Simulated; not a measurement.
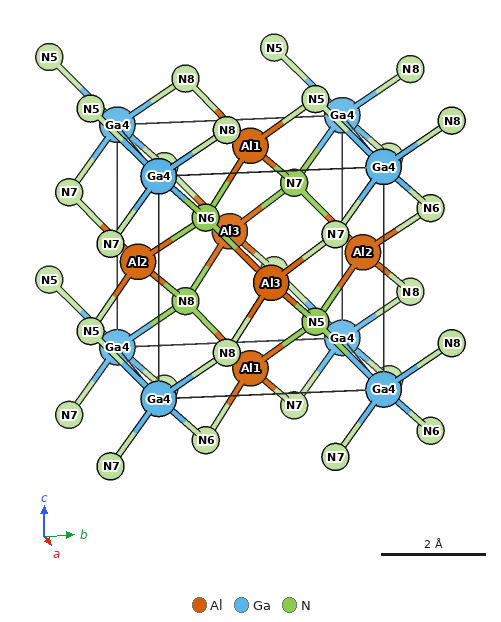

The input geometry (ball-and-stick view of the cell of the calculation, seen slightly off an axis; neighbours outside the cell are drawn fainter; atoms are numbered from 1 in the order of the input). Near neighbours in the crystal (not all of them lie inside the picture): Al has 4 N at 1.83 to 1.97 Å; Ga has 4 N at 1.90 to 1.95 Å; N has 3 Al at 1.83 to 1.97 Å and 1 Ga at 1.90 to 1.95 Å.

**Single-point calculation, with input and output: Al₃GaN₄**

The run: single-point calculation of Al₃GaN₄ (8 atoms in the cell). Method and program: DFT PBE, scalar-relativistic, plane waves, PAW, no spin polarisation.

The structure derives from a Materials Project entry. Figures and captions count atoms from 1; the log counts them from 0 in places.

### Input file
```yaml
crystal:
  lattice:
    - [4.40143853, 0.0, 0.0]
    - [0.0, 4.40143853, 0.0]
    - [0.0, 0.0, 4.40143853]
  atoms:
    - { symbol: Al, position: [0.5, 0.5, 0.0] }
    - { symbol: Al, position: [0.5, 0.0, 0.5] }
    - { symbol: Al, position: [0.0, 0.5, 0.5] }
    - { symbol: Ga, position: [0.0, 0.0, 0.0] }
    - { symbol: "N", position: [0.74416343, 0.74416343, 0.25583657] }
    - { symbol: "N", position: [0.74416343, 0.25583657, 0.74416343] }
    - { symbol: "N", position: [0.2518977983, 0.7395559102, 0.7660597352] }
    - { symbol: "N", position: [0.25583657, 0.25583657, 0.25583657] }
basis:
  ecutwfc: 500
  fft_grid_basis: typed
kpoints:
  mp_grid: { grid: [6, 6, 6] }
hamiltonian:
  xc: pbe
  pseudopotentials: { kind: paw }
scf:
  occupations: { method: gaussian, width: 0.05 }
output:
  forces: true
  stress: true
  eigenvalues: true
  bader: true
  write_density: true
  volumetric_format: npy
```

Hardware: 2 threads of Arm Neoverse N1, 98 GiB of memory available, shared host.

Launched with:
```bash
dft run input.yaml --threads 2 --pin off --max-ram 4096MiB --backend cpu --events-out ev --progress --plain --runs-dir out
```

### Output
```
Engine: dft, aarch64-unknown-linux-gnu
Pseudopotentials: kind: paw
Pseudopotential: Al, paw, valence charge 3, recommended cutoff 420 eV (normal), Al.paw
Pseudopotential: Ga, paw, valence charge 13, recommended cutoff 420 eV (normal), Ga.paw
Pseudopotential: N, paw, valence charge 5, recommended cutoff 420 eV (normal), N.paw
Functional definition: PBE
  parameter kappa = 0.804
  parameter beta = 0.06672455060314922
  exchange = pbe_x(kappa = kappa, mu = beta*pi^2/3)
  correlation = pbe_c(beta = beta)
Crystal: 8 atoms, lattice volume = 85.268 Å³
Basis set: ecut = 500 eV, 2109 PW (Γ), exchange–correlation on 72×72×72 points (8 copies of the dense FFT grid, shifted against one another)
Bands: 29, of which v1, the nominal top of the filled ones, is band 21 counted from 1 (20 counted from 0)
Symmetry: 1 space group operations
Space group: P1 (ITA 1), of the structure as read, at distance tolerance 4.4e-5 Å
k-points: 112 of 216 (time reversal used)
Non-local potential: Al, projectors of the file, l = 0: 2, l = 1: 2, l = 2: 1
Non-local potential: Ga, projectors of the file, l = 0: 2, l = 1: 2, l = 2: 3, l = 3: 1
Non-local potential: N, projectors of the file, l = 0: 2, l = 1: 2, l = 2: 1
PAW form: soft (Blöchl's): semilocal exchange-correlation on the pseudo side does not see the compensation charge
PAW one-centre angular grid: Al, 110 points (default); XC on 64 Gauss nodes
PAW one-centre angular grid: Ga, 590 points (default); XC on 64 Gauss nodes
PAW one-centre angular grid: N, 110 points (default); XC on 64 Gauss nodes
Initial density: superposition of atomic densities (neutral atoms: chi_scale 0, normalization atom), corrected by the library's trained network
Initial wavefunctions: pseudopotential atomic-orbital guess
Functional: x = pbe(κ = 0.804, μ = 0.2195149727645171), c = pbe(β = 0.06672455060314922)
SCF iter   1: F=—  HF=-6940.422442 eV  |F-HF|=—  |Δ(HF+E_count)|=         —  Δρ=1.20e-3  dr2=9.10e-4  ethr=1.77e-3  ⟨swp⟩=7.0  Hψ=16430  notcnv=0
preconditioner: auto → Resta (q_TF=auto, 2.425 Å⁻¹)  ε∞=4.1  [insulator: Δε(μ)=3.345 eV  Ē_g=14.774 eV  σ=0.050 eV  W_gap=1.00  n_scr=18 (ndim 8)  ℏωp=26.1 eV  f_vac=0.000  D(μ)=0.00/eV (n_scr^D=0)  ε∞_Penn≈4.1]
SCF iter   2: F=—  HF=-6940.422638 eV  |F-HF|=—  |Δ(HF+E_count)|=   1.97e-4  Δρ=5.66e-4  dr2=1.95e-4  ethr=2.17e-6  ⟨swp⟩=2.0  Hψ=6340  notcnv=0
SCF iter   3: F=—  HF=-6940.422742 eV  |F-HF|=—  |Δ(HF+E_count)|=   1.04e-4  Δρ=1.58e-4  dr2=1.63e-5  ethr=4.63e-7  ⟨swp⟩=2.0  Hψ=4080  notcnv=0
automatic band count: iteration 3 solves 28 bands in place of 29: the levels show a gap, and the empty bands left out lie too high to hold charge; the band table lists the bands solved (type scf.n_extra_bands for more)
SCF iter   4: F=—  HF=-6940.422760 eV  |F-HF|=—  |Δ(HF+E_count)|=   1.78e-5  Δρ=4.12e-5  dr2=1.00e-6  ethr=3.88e-8  ⟨swp⟩=2.0  Hψ=4167  notcnv=0
SCF iter   5: F=—  HF=-6940.422760 eV  |F-HF|=—  |Δ(HF+E_count)|=   4.43e-7  Δρ=1.70e-5  dr2=1.49e-7  ethr=2.39e-9  ⟨swp⟩=2.0  Hψ=5153  notcnv=0
SCF iter   6: F=-6940.422760 eV  HF=-6940.422760 eV  |F-HF|=1.70e-8  |Δ(HF+E_count)|=   4.74e-9  Δρ=6.02e-6  dr2=2.42e-8  ethr=2.38e-10  ⟨swp⟩=8.0  Hψ=13745  notcnv=0
SCF 1 converged in 6 iterations: F = -6940.422760 eV  dr2 = 2.42e-8
  greatest PAW one-centre occupation: 0.995 electrons in one spin orbital (limit 2), on the Ga atom at site 3 (counted from 0), in its partial waves of l = 2
SCF converged after 6 iterations
Free energy (F): -6940.422760 eV
Harris-Foulkes:  -6940.422760 eV  (|F-HF|=1.70e-8)
Internal energy: -6940.422760 eV  (E = F + TS)
E sigma→0 (E₀):  -6940.422760 eV
Fermi energy:    9.403951 eV
--- Per-component energies (eV) ---
  E_band       = 28.340640
  E_kinetic    = 725.337646
  E_local      = -3080.211254  (includes V_loc(G=0)·N_el)
  E_nonlocal   = 641.655837
  E_hartree    = 1353.604706
  E_xc         = -434.329869
  E_vxc        = -458.061836  (∫ρ·V_xc dr)
  E_paw        = -3906.153406  (= ΣΔE_a)
  E_vpaw       = -507.594794  (= ΣTr[D̂ρ^β])
  E_aug_tail   = 0.000039  (compensation charges beyond the density's cutoff)
  E_ewald      = -2240.326460
  E_smearing   = -0.000000  (= −TS)
  E_closure    = -0.000000  (closes the sum)
  Σ components = -6940.422760   (vs F -6940.422760, Δ=0.00e0)
--- Forces (eV/Å), atoms counted from 1 ---
  atom   1  Al     0.29759871    -0.33339415     0.42835990
  atom   2  Al    -0.23176127    -0.26427158     0.35312545
  atom   3  Al     0.10934683     0.08415336     0.24999673
  atom   4  Ga    -0.27264564     0.25842279     0.31636185
  atom   5  N     -0.05789771    -0.00649714     0.28668451
  atom   6  N     -0.06638436    -0.04218915    -0.06085426
  atom   7  N      0.19767608     0.35301874    -1.86321080
  atom   8  N      0.02407167    -0.04924635     0.28952623
  max |Σ_I F_I| component: 1.04e-5 eV/Å
--- Stress (GPa, compression-positive) ---
        5.465057      -1.671681       0.386804
       -1.671675       5.377907       0.065045
        0.386787       0.065076       5.155377
  P = ⅓ Tr σ = 5.3328 GPa (53.328 kbar)
--- Band table (eV; the first three rows and the last of 112) ---
  k-point 0: bands = ["-7.5290", "-5.8735", "-5.7807", "-5.7760", "-4.9993", "-4.9902", "-4.0529", "-4.0504", "-3.9821", "1.9268", "2.8113", "2.8514", "5.6113", "5.6627", "5.6885", "5.6914", "5.6973", "5.7768", "7.5970", "7.7052", "7.7326", "11.0753", "11.1170", "11.1406", "11.1897", "14.7802", "16.3443", "16.3840"]
  k-point 1: bands = ["-7.4031", "-5.9092", "-5.8049", "-5.7878", "-4.9944", "-4.9887", "-4.2341", "-4.0253", "-3.9845", "2.1393", "2.9811", "3.0527", "5.3241", "5.3943", "5.4215", "5.4674", "5.7653", "5.8519", "7.0926", "7.4619", "7.5796", "11.4302", "11.7018", "11.7176", "11.8873", "15.1622", "16.6599", "16.7998"]
  k-point 2: bands = ["-7.0502", "-6.1127", "-5.8398", "-5.8017", "-4.9867", "-4.9789", "-4.6173", "-3.9735", "-3.9386", "2.6291", "3.3551", "3.7088", "4.6260", "4.8519", "4.9536", "4.9671", "5.9479", "6.0695", "6.1598", "7.0796", "7.1868", "12.4030", "12.9504", "13.0093", "13.0517", "15.9171", "17.3849", "17.9138"]
  k-point 111: bands = ["-6.2222", "-6.1309", "-6.1274", "-5.5986", "-4.9620", "-4.9525", "-4.2935", "-4.2878", "-4.2293", "1.0835", "1.6972", "1.7055", "1.7387", "6.8868", "6.9367", "6.9736", "7.0455", "7.1433", "7.2322", "7.3146", "7.3466", "13.2953", "14.6266", "14.7144", "14.7412", "17.0654", "17.2637", "17.2954"]
--- Bader charges: 8 sites ---
  site symbol  charge [e]  shift [e]
     0     Al      2.4357     0.0014
     1     Al      2.4196     0.0012
     2     Al      2.4251     0.0012
     3     Ga      1.5431     0.0124
     4      N     -2.2105     0.0019
     5      N     -2.2046     0.0019
     6      N     -2.2002     0.0028
     7      N     -2.2083     0.0019
  estimated error of the sums over rays = 5.4e-4 e
```

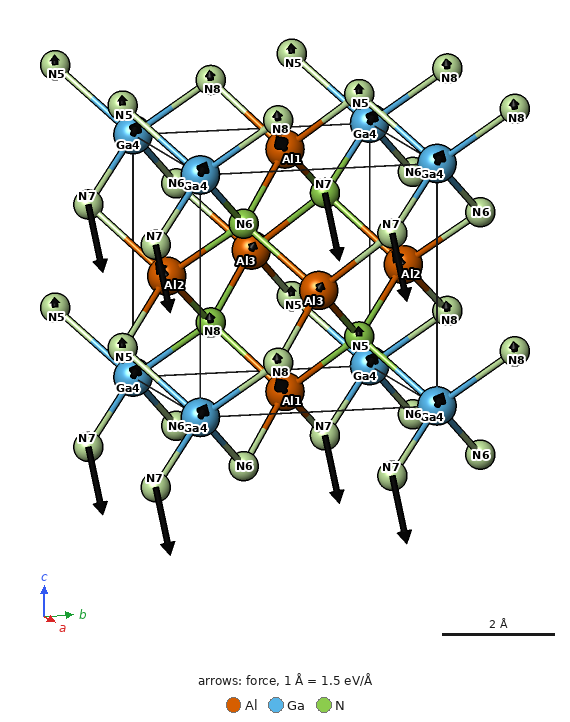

Forces on the atoms as black arrows (ball-and-stick view of the cell of the calculation, seen slightly off an axis; neighbours outside the cell are drawn fainter; atoms are numbered from 1 in the order of the input); the smallest are left out. The largest act on N7 (1.91 eV/Å); Al1 (0.62 eV/Å). The geometry is not a stationary point of this energy.

### Summary

| quantity | value |
| --- | --- |
| outcome | converged |
| space group (tolerance 0.01 Å) | P1 (1) |
| electrons treated | 42 |
| free energy | −6940.4228 eV |
| Fermi energy | 9.404 eV |
| gap on the k-point mesh | 3.34 eV |
| pressure | 5.33 GPa |
| largest force (length of the vector) | 1.907 eV/Å |
| wall time | 2.2 min (CPU time 4.3 min) |
| peak memory | 0.53 GiB |

The cell is under a pressure of 5.3 GPa at this level, so it is not at its equilibrium volume.
